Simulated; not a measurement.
# Mg_Si in SiC (P6_3mc), charge 0

Aim: the structure, spin and electronic states of Mg_Si in SiC (P6_3mc) with charge 0. The model is a cell of 108 host atoms with 1 Si taken out and 1 Mg put in.

Main program and level: unnamed code; plane-wave PAW DFT, r2SCAN; relaxation and single points of a defect supercell.

### 1. Starting point

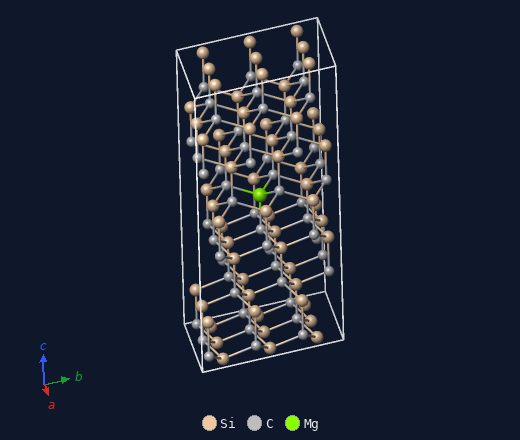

Start, viewed slightly off an axis; silicon light orange, carbon light grey, magnesium green. Some periodic images of atoms are drawn too.

The cell holds 108 atoms: 53 Si, 54 C and 1 Mg. Cell: a = 9.236 Å, b = 9.236 Å, c = 15.108 Å, α = 90.0°, β = 90.0°, γ = 120.0°. It derives from SiC (space group P6_3mc). Nearest the centre at fractional (0.667, 0.667, 0.500): Mg101 at 0.00 Å, C71 at 1.89 Å, C107 at 1.89 Å, C59 at 1.89 Å, C104 at 1.89 Å, Si77 at 3.08 Å, Si53 at 3.08 Å, Si5 at 3.08 Å.

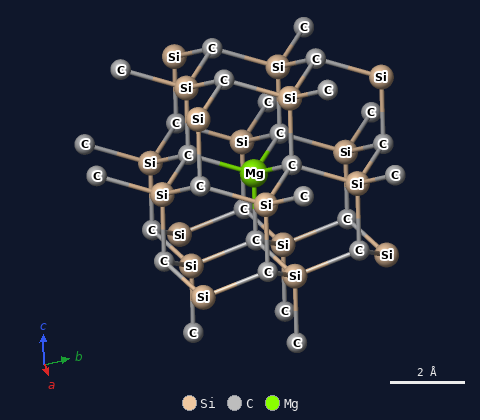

The atoms within 5 Å of the centre.

The host's dielectric constants go in as inputs: (7.09, 7.09, 7.35) for the electrons alone, (10.43, 10.43, 10.95) with the ions, computed on the host (DFPT, PBEsol, on the r2SCAN cell), and a cell off the functional's own equilibrium shifts the ionic part.

The cell's shortest repeat is 9.2 Å.

The total moment is held at 2 μB.

### 2. Relaxing the atoms, r2SCAN

Each atom starts 0.05 Å or so off its site in a random direction: a symmetric start keeps its symmetry, and would miss off-centre moves and Jahn–Teller distortions. Forces are taken at one point at (¼, ¼, ¼). The moment is locked at 2 μB to get this spin state; other moments, where tried, are runs of their own.

Input file q0_M2.relax/input.yaml:

```yaml
crystal:
  lattice:
    - [3.07866498, 0.0, 0.0]
    - [-1.53933249, 2.66620208, 0.0]
    - [0.0, 0.0, 15.1078644]
  atoms:
    - { symbol: Si, position: [0.33333333, 0.66666667, 0.8329854] }
    - { symbol: Si, position: [0.66666667, 0.33333333, 0.3329854] }
    - { symbol: Si, position: [0.66666667, 0.33333333, 0.66650102] }
    - { symbol: Si, position: [0.33333333, 0.66666667, 0.16650102] }
    - { symbol: Si, position: [0.0, 0.0, 0.49972248] }
    - { symbol: Si, position: [0.0, 0.0, 0.99972248] }
    - { symbol: C, position: [0.0, 0.0, 0.87436694] }
    - { symbol: C, position: [0.0, 0.0, 0.37436694] }
    - { symbol: C, position: [0.33333333, 0.66666667, 0.70799668] }
    - { symbol: C, position: [0.66666667, 0.33333333, 0.20799668] }
    - { symbol: C, position: [0.66666667, 0.33333333, 0.54152848] }
    - { symbol: C, position: [0.33333333, 0.66666667, 0.04152848] }
  supercell: [3, 3, 1]
  defects: [{ substitution: { at: 100, symbol: Mg } }]
basis:
  ecutwfc: 500
  xc_grid: 2
hamiltonian:
  xc: r2scan
  pseudopotentials: { kind: paw, paw: { folder: soft_1 } }
kpoints:
  mp_grid: { grid: [1, 1, 1], shift: [0.25, 0.25, 0.25] }
magnetization:
  spin_polarized: true
  initial_magnetization: 2
  spin_locking: { lock_magnetization: hard }
scf:
  occupations: { method: fixed }
  max_iter: 80
output:
  forces: true
  charged_corrections:
    epsilon: [7.09, 7.09, 7.35]
    static_epsilon: [10.43, 10.43, 10.95]
relax:
  f_tol: 0.02
  max_steps: 80
  random_displacement: { amplitude: 0.05, seed: 2741 }
checkpoint:
  write: "../q0_M2.relax.run"
  compress: false
  write_wavefunctions: true
  write_every: 100000
```

On the command line:

```console
> dft run input.yaml --threads 4 --pin off --max-ram 15073MiB --backend cpu --events-out ev --progress --plain --runs-dir out
```

Numbers of over 12 decimals in the logs are rounded to 6 here.

The program printed:

```text
[... repeated set-up lines and file paths are left out, and long positions are rounded to six places ...]
Warning: This run holds its total moment fixed (magnetization.spin_locking.lock_magnetization: hard) and mixes its density by anderson or broyden (scf.mixing.algorithm, typed or taken by auto). [...]
Engine: dft, x86_64-unknown-linux-gnu
Pseudopotentials: kind: paw
Pseudopotential: Si, paw, valence charge 4, recommended cutoff 500 eV (meta_gga), soft_1/Si.paw
Pseudopotential: C, paw, valence charge 4, recommended cutoff 500 eV (meta_gga), soft_1/C.paw
Pseudopotential: Mg, paw, valence charge 10, recommended cutoff 500 eV (meta_gga), soft_1/Mg.paw
Functional definition: r2SCAN
  parameter k0 = 0.174
  parameter k1 = 0.065
  parameter a1 = 4.9479
  exchange = r2scan_x(k0 = k0, k1 = k1, a1 = a1)
  correlation = r2scan_c
Crystal: 108 atoms, lattice volume = 1116.095 Å³
Basis set: ecut = 500 eV, 28399 PW (Γ), exchange–correlation on 144×144×240 points (8 copies of the dense FFT grid, shifted against one another)
Bands: 328, of which v1, the nominal top of the filled ones, is band 219 counted from 1 (218 counted from 0)
Symmetry: 1 space group operations
k-points: 1
Non-local potential: Si, projectors of the file, l = 0: 2, l = 1: 2, l = 2: 1
Non-local potential: C, projectors of the file, l = 0: 2, l = 1: 2, l = 2: 1
Non-local potential: Mg, projectors of the file, l = 0: 3, l = 1: 2, l = 2: 1
PAW form: soft (Blöchl's): semilocal exchange-correlation on the pseudo side does not see the compensation charge
PAW frozen core: Si, regenerated for the run's functional (the file was generated under x = pbe(κ = 0.804, μ = 0.219515), c = pbe(β = 0.066725))
PAW frozen core: C, regenerated for the run's functional (the file was generated under x = pbe(κ = 0.804, μ = 0.219515), c = pbe(β = 0.066725))
PAW frozen core: Mg, regenerated for the run's functional (the file was generated under x = pbe(κ = 0.804, μ = 0.219515), c = pbe(β = 0.066725))
PAW one-centre angular grid: Si, 302 points (default); XC on 160 Gauss nodes
PAW one-centre angular grid: C, 302 points (default); XC on 219 of its mesh's 2255 points in the sphere
PAW one-centre angular grid: Mg, 302 points (default); XC on 224 Gauss nodes
Initial density: superposition of atomic densities (chi_scale 0.1, normalization cell, long waves kept (reshape's long-wave potential 0.42 eV rms))
Starting moments: Σ|m| = 2 μB on 108 of 108 sites
Initial wavefunctions: pseudopotential atomic-orbital guess
Functional: x = r2scan, c = r2scan; τ floored in thin density (d = 2e-4 eV/Å³)
SCF iter   1: F=—  HF=-49489.527162 eV  |F-HF|=—  |Δ(HF+E_count)|=         —  Δρ=7.27e-2 (↑7.27e-2 ↓7.13e-2)  dr2=3.10e2  dr2_τ=7.45e0  dr2_m=4.95e-2  M=2.000 μB ∫|m|=2.006 μB  β_m=1.20  ethr=3.10e-3  ⟨swp⟩=5.0  Hψ=2224  notcnv=0  defer=210
preconditioner: auto → Resta (q_TF=auto, 2.334 Å⁻¹)  ε∞=3.8  [insulator: Δε(μ)=0.048 eV  Ē_g=13.655 eV  n_scr=244 (ndim 8)  ℏωp=23.0 eV  f_vac=0.000  ε∞_Penn≈3.8]
spin=Collinear: Resta preconditioning applied to the charge; magnetization (m = ρ↑ − ρ↓) channel mixes plain (no charge-response kernel on spin).
SCF iter   2: F=—  HF=-49429.783150 eV  |F-HF|=—  |Δ(HF+E_count)|=    5.97e1  Δρ=4.20e-2 (↑4.20e-2 ↓4.17e-2)  dr2=9.64e1  dr2_τ=4.17e-1  dr2_m=9.19e-2  M=2.000 μB ∫|m|=2.376 μB  β_m=1.20  ethr=3.10e-3  ⟨swp⟩=3.0  Hψ=1113  notcnv=0  defer=212  κ⁻¹=1.0e0(r=1)
SCF iter   3: F=—  HF=-49412.425555 eV  |F-HF|=—  |Δ(HF+E_count)|=    1.74e1  Δρ=1.77e-2 (↑1.68e-2 ↓1.77e-2)  dr2=1.09e1  dr2_τ=4.70e-2  dr2_m=7.66e-2  M=2.000 μB ∫|m|=2.454 μB  β_m=1.20  ethr=3.10e-3  ⟨swp⟩=3.5  Hψ=895  notcnv=0  defer=212  κ⁻¹=7.1e-2(r=2)
SCF iter   4: F=—  HF=-49412.964010 eV  |F-HF|=—  |Δ(HF+E_count)|=   5.38e-1  Δρ=1.10e-2 (↑1.10e-2 ↓1.08e-2)  dr2=3.38e0  dr2_τ=1.83e-2  dr2_m=7.54e-3  M=2.000 μB ∫|m|=2.335 μB  β_m=1.20  ethr=2.48e-3  ⟨swp⟩=3.0  Hψ=1016  notcnv=0  defer=214  κ⁻¹=1.2e-2(r=3)
SCF iter   5: F=—  HF=-49413.428530 eV  |F-HF|=—  |Δ(HF+E_count)|=   4.65e-1  Δρ=5.11e-3 (↑4.95e-3 ↓5.11e-3)  dr2=7.54e-1  dr2_τ=4.54e-3  dr2_m=5.57e-3  M=2.000 μB ∫|m|=2.308 μB  β_m=1.20  ethr=7.71e-4  ⟨swp⟩=3.5  Hψ=807  notcnv=0  defer=214  κ⁻¹=1.7e-3(r=4)
SCF iter   6: F=—  HF=-49413.520803 eV  |F-HF|=—  |Δ(HF+E_count)|=   9.23e-2  Δρ=2.42e-3 (↑2.38e-3 ↓2.42e-3)  dr2=1.81e-1  dr2_τ=1.25e-3  dr2_m=2.55e-3  M=2.000 μB ∫|m|=2.301 μB  β_m=1.20  ethr=1.72e-4  ⟨swp⟩=2.5  Hψ=655  notcnv=0  defer=214  κ⁻¹=8.5e-4(r=5)
SCF iter   7: F=—  HF=-49413.547204 eV  |F-HF|=—  |Δ(HF+E_count)|=   2.64e-2  Δρ=8.07e-4 (↑7.27e-4 ↓8.07e-4)  dr2=2.47e-2  dr2_τ=2.52e-4  dr2_m=9.81e-4  M=2.000 μB ∫|m|=2.298 μB  β_m=1.20  ethr=4.13e-5  ⟨swp⟩=3.0  Hψ=833  notcnv=0  defer=214  κ⁻¹=2.0e-4(r=6)
SCF iter   8: F=—  HF=-49413.551226 eV  |F-HF|=—  |Δ(HF+E_count)|=   4.02e-3  Δρ=4.21e-4 (↑4.15e-4 ↓4.21e-4)  dr2=5.38e-3  dr2_τ=5.55e-5  dr2_m=1.52e-4  M=2.000 μB ∫|m|=2.292 μB  β_m=1.20  ethr=5.64e-6  ⟨swp⟩=2.5  Hψ=829  notcnv=0  defer=214  κ⁻¹=3.4e-5(r=7)
SCF iter   9: F=—  HF=-49413.552091 eV  |F-HF|=—  |Δ(HF+E_count)|=   8.65e-4  Δρ=2.96e-4 (↑2.72e-4 ↓2.96e-4)  dr2=2.32e-3  dr2_τ=1.75e-5  dr2_m=3.90e-5  M=2.000 μB ∫|m|=2.290 μB  β_m=1.20  ethr=1.23e-6  ⟨swp⟩=2.0  Hψ=988  notcnv=0  defer=214  κ⁻¹=6.4e-6(r=8)
SCF iter  10: F=—  HF=-49413.552476 eV  |F-HF|=—  |Δ(HF+E_count)|=   3.85e-4  Δρ=1.86e-4 (↑1.86e-4 ↓1.85e-4)  dr2=8.12e-4  dr2_τ=7.40e-6  dr2_m=8.48e-6  M=2.000 μB ∫|m|=2.290 μB  β_m=1.20  ethr=5.30e-7  ⟨swp⟩=2.5  Hψ=846  notcnv=0  defer=214  κ⁻¹=3.8e-6(r=8)
SCF iter  11: F=—  HF=-49413.552841 eV  |F-HF|=—  |Δ(HF+E_count)|=   3.65e-4  Δρ=8.94e-5 (↑5.43e-5 ↓8.94e-5)  dr2=2.07e-4  dr2_τ=2.48e-6  dr2_m=1.77e-5  M=2.000 μB ∫|m|=2.288 μB  β_m=1.20  ethr=1.85e-7  ⟨swp⟩=2.0  Hψ=876  notcnv=0  defer=214  κ⁻¹=1.1e-5(r=8)
SCF iter  12: F=—  HF=-49413.552881 eV  |F-HF|=—  |Δ(HF+E_count)|=   3.95e-5  Δρ=3.38e-5 (↑2.16e-5 ↓3.38e-5)  dr2=3.17e-5  dr2_τ=3.70e-7  dr2_m=2.86e-6  M=2.000 μB ∫|m|=2.288 μB  β_m=1.20  ethr=4.73e-8  ⟨swp⟩=2.0  Hψ=840  notcnv=0  defer=214  κ⁻¹=1.1e-5(r=8)
SCF iter  13: F=—  HF=-49413.552885 eV  |F-HF|=—  |Δ(HF+E_count)|=   4.07e-6  Δρ=2.23e-5 (↑1.23e-5 ↓2.23e-5)  dr2=1.30e-5  dr2_τ=1.69e-7  dr2_m=1.21e-6  M=2.000 μB ∫|m|=2.289 μB  β_m=1.20  ethr=2.28e-9  ⟨swp⟩=4.0  Hψ=1786  notcnv=0  κ⁻¹=1.1e-5(r=8)
SCF iter  14: F=—  HF=-49413.552885 eV  |F-HF|=—  |Δ(HF+E_count)|=   2.97e-7  Δρ=8.90e-6 (↑6.09e-6 ↓8.90e-6)  dr2=2.03e-6  dr2_τ=2.78e-8  dr2_m=1.68e-7  M=2.000 μB ∫|m|=2.289 μB  β_m=1.20  ethr=2.28e-9  ⟨swp⟩=4.0  Hψ=1666  notcnv=0  κ⁻¹=7.4e-6(r=8)
[...]
relax step   5: F+E_penalty+E_count = -49418.93433979 eV  Δ(F+E_penalty+E_count) = -1.452e-2 eV  max|allowed force component| = 3.658e-2 eV/Å  Δτ_max = 0.0239 Å  (8 SCF iters, dr2 threshold 6.22e-6 eV, accepted)
SCF iter   1: F=—  HF=-49418.935104 eV  |F-HF|=—  |Δ(HF+E_count)|=         —  Δρ=8.67e-5 (↑8.55e-5 ↓8.67e-5)  dr2=2.84e-4  dr2_τ=9.58e-5  dr2_m=7.09e-6  M=2.000 μB ∫|m|=2.298 μB  β_m=1.20  ethr=1.74e-6  ⟨swp⟩=4.5  Hψ=1099  notcnv=0  defer=214
SCF iter   2: F=—  HF=-49418.935209 eV  |F-HF|=—  |Δ(HF+E_count)|=   1.05e-4  Δρ=6.12e-5 (↑6.12e-5 ↓6.02e-5)  dr2=1.43e-4  dr2_τ=6.32e-7  dr2_m=4.63e-7  M=2.000 μB ∫|m|=2.298 μB  β_m=1.20  ethr=6.48e-8  ⟨swp⟩=2.0  Hψ=1110  notcnv=0  defer=214  κ⁻¹=1.0e0(r=1)
SCF iter   3: F=—  HF=-49418.935208 eV  |F-HF|=—  |Δ(HF+E_count)|=   1.02e-6  Δρ=3.15e-5 (↑3.09e-5 ↓3.15e-5)  dr2=3.59e-5  dr2_τ=1.96e-7  dr2_m=8.91e-8  M=2.000 μB ∫|m|=2.298 μB  β_m=1.20  ethr=3.27e-8  ⟨swp⟩=2.0  Hψ=888  notcnv=0  defer=206  κ⁻¹=2.2e-1(r=2)
SCF iter   4: F=—  HF=-49418.934738 eV  |F-HF|=—  |Δ(HF+E_count)|=   4.70e-4  Δρ=1.10e-5 (↑1.10e-5 ↓1.09e-5)  dr2=4.43e-6  dr2_τ=3.91e-8  dr2_m=8.50e-8  M=2.000 μB ∫|m|=2.298 μB  β_m=1.20  ethr=8.20e-9  ⟨swp⟩=2.0  Hψ=888  notcnv=0  defer=206  κ⁻¹=2.0e-2(r=3)
SCF iter   5: F=—  HF=-49418.934738 eV  |F-HF|=—  |Δ(HF+E_count)|=   9.04e-7  Δρ=6.37e-6 (↑5.70e-6 ↓6.37e-6)  dr2=1.44e-6  dr2_τ=8.10e-9  dr2_m=1.67e-8  M=2.000 μB ∫|m|=2.298 μB  β_m=1.20  ethr=1.01e-9  ⟨swp⟩=2.0  Hψ=888  notcnv=0  defer=206  κ⁻¹=2.8e-3(r=4)
SCF iter   6: F=—  HF=-49418.934739 eV  |F-HF|=—  |Δ(HF+E_count)|=   2.39e-7  Δρ=3.23e-6 (↑3.12e-6 ↓3.23e-6)  dr2=2.82e-7  dr2_τ=2.46e-9  dr2_m=8.35e-9  M=2.000 μB ∫|m|=2.298 μB  β_m=1.20  ethr=3.28e-10  ⟨swp⟩=2.0  Hψ=888  notcnv=0  defer=206  κ⁻¹=1.2e-3(r=5)
SCF iter   7: F=—  HF=-49418.934739 eV  |F-HF|=—  |Δ(HF+E_count)|=   1.18e-7  Δρ=2.02e-6 (↑1.80e-6 ↓2.02e-6)  dr2=1.19e-7  dr2_τ=9.26e-10  dr2_m=3.96e-9  M=2.000 μB ∫|m|=2.298 μB  β_m=1.20  ethr=2.28e-11  ⟨swp⟩=4.0  Hψ=1567  notcnv=0  κ⁻¹=3.2e-4(r=6)
SCF iter   8: F=-49418.934739 eV  HF=-49418.934739 eV  |F-HF|=7.41e-9  |Δ(HF+E_count)|=   3.04e-8  Δρ=1.01e-6 (↑9.33e-7 ↓1.01e-6)  dr2=2.83e-8  dr2_τ=1.74e-10  dr2_m=3.97e-10  M=2.000 μB ∫|m|=2.298 μB  ethr=2.28e-11  ⟨swp⟩=4.0  Hψ=1553  notcnv=0
SCF 6 converged in 8 iterations: F = -49418.934739 eV  dr2 = 2.83e-8
relax step   6: F+E_penalty+E_count = -49418.93473885 eV  Δ(F+E_penalty+E_count) = -3.991e-4 eV  max|allowed force component| = 1.284e-2 eV/Å  Δτ_max = 0.0048 Å  (8 SCF iters, accepted)
NSCF: frozen V_eff on 1 k-points
the band table was solved once a step of the walk had ended and its energy, with any forces and stress, was formed, with the checks that follow a solve (3498 applications of the Hamiltonian). They found nothing against the state; [...]
iter 1 solved again at ethr=6.45e-12 eV; its pass at ethr=3.10e-3 eV (dr2=2.83e-8 eV) is discarded
SCF iter   1: F=—  HF=-49418.934739 eV  |F-HF|=—  |Δ(HF+E_count)|=         —  Δρ=1.01e-6 (↑9.32e-7 ↓1.01e-6)  dr2=2.82e-8  dr2_τ=1.74e-10  dr2_m=3.96e-10  M=2.000 μB ∫|m|=2.298 μB  β_m=1.20  ethr=6.45e-12  ⟨swp⟩=1.0  Hψ=1826  notcnv=0
SCF iter   2: F=-49418.934739 eV  HF=-49418.934739 eV  |F-HF|=5.92e-9  |Δ(HF+E_count)|=   5.51e-9  Δρ=7.16e-7 (↑7.00e-7 ↓7.16e-7)  dr2=1.46e-8  dr2_τ=8.85e-11  dr2_m=2.54e-11  M=2.000 μB ∫|m|=2.298 μB  ethr=6.45e-12  ⟨swp⟩=3.0  Hψ=1127  notcnv=0
SCF 7 converged in 2 iterations: F = -49418.934739 eV  dr2 = 1.46e-8
NSCF: frozen V_eff on 1 k-points
the band table was solved once a step of the walk had ended and its energy, with any forces and stress, was formed, with the checks that follow a solve (2131 applications of the Hamiltonian). They found nothing against the state; [...]
SCF converged after 2 iterations
Stability not checked: this state was not tested for a lower state beside it, because the mixer in use, unlike msr1, does not test its closes by its own steps (another_mixer; see scf.mixing.algorithm and scf.lower_state_search)
Magnetization: 2.0000 μB (220.0000 up, 218.0000 down)
Absolute magnetization: 2.3027 μB (∫|ρ↑−ρ↓|, with the PAW one-centre terms)
Spin contamination: 0.0131 ħ² per cell (⟨S²⟩ above its minimum at these occupations)
Per-site moments (μB) at R_I (Å): [(1.7187447121353749e-6, 0.776388), (-0.000568243, 0.776260), (-0.000616736, 0.777565), [... 105 left out ...]
Free energy (F): -49418.934739 eV
Harris-Foulkes:  -49418.934739 eV  (|F-HF|=5.92e-9)
Internal energy: -49418.934739 eV  (E = F + TS)
E sigma→0 (E₀):  -49418.934739 eV
Fermi energy:    9.246776 (↑ 9.246776, ↓ 9.236486) eV
--- Per-component energies (eV) ---
  E_band       = 1031.398490
  E_kinetic    = 7243.834777
  E_local      = -6974.795486  (includes V_loc(G=0)·N_el)
  E_nonlocal   = 2557.724281
  E_hartree    = 2408.753006
  E_xc         = -5452.153529
  E_vxc        = -6349.571429  (∫ρ·V_xc dr)
  E_paw        = -33259.896372  (= ΣΔE_a)
  E_vpaw       = -559.551815  (= ΣTr[D̂ρ^β])
  E_aug_tail   = 0.000764  (compensation charges beyond the density's cutoff)
  E_vtau       = 296.251151  (kinetic-family band-sum trace: ∫τ·v_τ [+ j·A + Jᵃ·Aᵃ] dr)
  E_ewald      = -15936.987227
  E_core_change = -5.414952  (= ΣΔE_core)
  E_smearing   = -0.000000  (= −TS)
  E_closure    = -0.000000  (closes the sum)
  Σ components = -49418.934739   (vs F -49418.934739, Δ=0.00e0)
--- Forces (eV/Å), atoms counted from 1 ---
  atom   1  Si     0.00041619    -0.00027818    -0.00022233
  atom   2  Si     0.00152963     0.00061108     0.00182150
  [... 2 atoms left out ...]
  atom   5  Si     0.00071491    -0.00056654    -0.00121122
  [... 47 atoms left out ...]
  atom  53  Si     0.00691266    -0.00165690     0.00248040
  [... 5 atoms left out ...]
  atom  59  C     -0.00374531     0.00580518     0.00225662
  [... 5 atoms left out ...]
  atom  65  Si     0.00103608     0.00300877     0.00101556
  [... 5 atoms left out ...]
  atom  71  C      0.00062907    -0.00238039     0.00227408
  [... 5 atoms left out ...]
  atom  77  Si    -0.00577637     0.00111694     0.00378791
  [... 11 atoms left out ...]
  atom  89  Si    -0.00295662    -0.00373078     0.00316124
  [... 11 atoms left out ...]
  atom 101  Mg     0.01289628    -0.00065889    -0.00954355
  [... 2 atoms left out ...]
  atom 104  C     -0.00573195    -0.00114757    -0.00076854
  [... 2 atoms left out ...]
  atom 107  C     -0.00183086     0.00168357     0.00553825
  [... 1 atom left out ...]
  max |Σ_I F_I| component: 7.64e-2 eV/Å
--- Band table (eV) ---
  k-point 0 ↑: bands = ["-66.9719", "-32.1240", "-32.1046", "-32.0655", [... 320 left out ...] "18.1407", "18.1729", "18.2032", "18.2258"]
  k-point 0 ↓: bands = ["-66.9453", "-32.0758", "-32.0542", "-32.0378", [... 320 left out ...] "18.1539", "18.1909", "18.2173", "18.2442"]
--- Relaxed structure (6 steps of the walk, 6 accepted, 0 SCFs on fresh bases) ---
  F+E_penalty+E_count = -49418.93473885 eV   max|allowed force component| = 1.284e-2 eV/Å
  atoms:
    - { symbol: Si, position: [0.112032, 0.221839, 0.832885] }
    - { symbol: Si, position: [0.222254, 0.111305, 0.332832] }
    [... 2 atoms left out ...]
    - { symbol: Si, position: [0.001884, 0.000446, 0.500265] }
    [... 47 atoms left out ...]
    - { symbol: Si, position: [0.332843, 0.331687, 0.500104] }
    [... 5 atoms left out ...]
    - { symbol: C, position: [0.543721, 0.422871, 0.545031] }
    [... 5 atoms left out ...]
    - { symbol: Si, position: [0.330672, 0.665792, 0.499458] }
    [... 5 atoms left out ...]
    - { symbol: C, position: [0.542536, 0.791252, 0.546431] }
    [... 5 atoms left out ...]
    - { symbol: Si, position: [0.668133, 0.003061, 0.499440] }
    [... 11 atoms left out ...]
    - { symbol: Si, position: [0.666209, 0.333792, 0.499816] }
    [... 11 atoms left out ...]
    - { symbol: Mg, position: [0.666664, 0.667233, 0.499959] }
    [... 2 atoms left out ...]
    - { symbol: C, position: [0.666340, 0.666947, 0.359256] }
    [... 2 atoms left out ...]
    - { symbol: C, position: [0.910177, 0.789763, 0.545072] }
    [... 1 atom left out ...]
```

Run time: 9.1 min. Hardware: 4 threads of Intel Xeon Platinum 8259CL at 2.50GHz (Skylake/Cascade Lake), shared host; peak memory 5.4 GiB.

(Part 1 of 2 ends here.)

[Logs are printed without paths, hosts, clocks, repeated set-up lines and the standing remarks that a program may print on its own settings, such as how far it seeks lower states.]

[Hosts, paths, dates, database ids (printed as entryN), source tags and the programs' standing remarks are cut or masked in the printed files.]

[A defect's name tells the site on which it was built; relaxed atoms can leave that site.]

[For some hosts the program warned that the k-mesh of the response run may be too coarse for force constants and the static dielectric constant; such warnings are not shown here.]
